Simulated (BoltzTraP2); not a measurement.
# MgO₂: Seebeck coefficient across the gap

MgO₂ (space group R3̄m, No. 166); a = 3.168 Å and c = 10.372 Å. Bands from the unnamed code with PBEsol, interpolated and summed by BoltzTraP2 with a constant relaxation time.

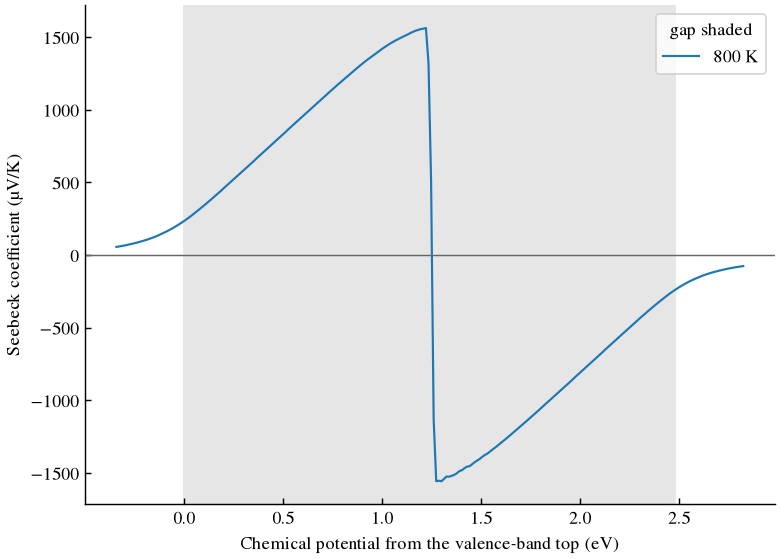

At 800 K S reaches 1563 µV/K on the hole side of the gap and −1557 µV/K on the electron side. It passes through zero at 1.25 eV, where the parts of holes and electrons cancel, close to the middle of the gap. The rule of Goldsmid and Sharp, E_g ≈ 2e|S|T at the largest |S|, gives 2.50 eV; the gap of these bands is 2.48 eV. PBEsol tends to make gaps too small, and the peaks with them. The run says nothing on whether this crystal structure is the stable one.

Values given without a source come from calculations.

Wall times in the study that this comes from, which may hold more runs than are used here (PBEsol, MgO2, 3 atoms), all on 2 threads of Arm Neoverse V1, shared host:

| program | run | k-mesh | cutoff | dense mesh | wall time |
| --- | --- | --- | --- | --- | --- |
| unnamed code | cell relaxation | 12×12×12 | 420 eV | – | 8.3 s |
| unnamed code | SCF, dense-mesh levels and bands, from a saved state | 12×12×12 | 420 eV | 15×15×15 | 6.1 s |
| BoltzTraP2 | BoltzTraP2 interpolation and integration | – | – | 15×15×15 | 4.2 s |
